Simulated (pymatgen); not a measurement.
# CaTi₂PbO₆ with part of its Ti replaced by Si

CaTi₂PbO₆ in the tetragonal space group P4mm, a = 3.901 Å and c = 8.179 Å (computed by DFT). Kinematic patterns for neutrons of 1.225 Å, with 30 % of the Ti atoms replaced at random by Si. Each pattern is scaled to its strongest line.

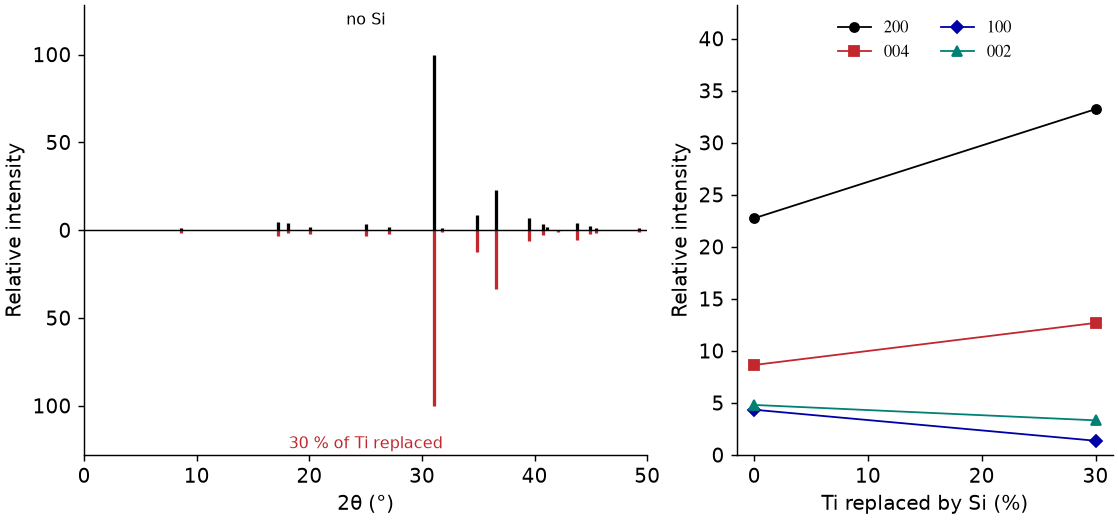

(200) at 36.60° changes most, from 23 % of the strongest line to 33 %. For neutrons Ti has a scattering length of −3.4 fm and Si one of 4.1 fm, so the site's average goes to −1.2 fm. The cell was kept fixed, so the lines stay where they are; in a real solid solution the lattice constants would change too and shift them. Whether CaTi₂PbO₆ takes this structure at room conditions isn't tested here.

Wall times of the underlying runs (pymatgen, neutron powder pattern, CaTi2PbO6): 2 runs, 1.2 s each, on 1 thread of AMD EPYC 9R45 (Zen 5), shared host.
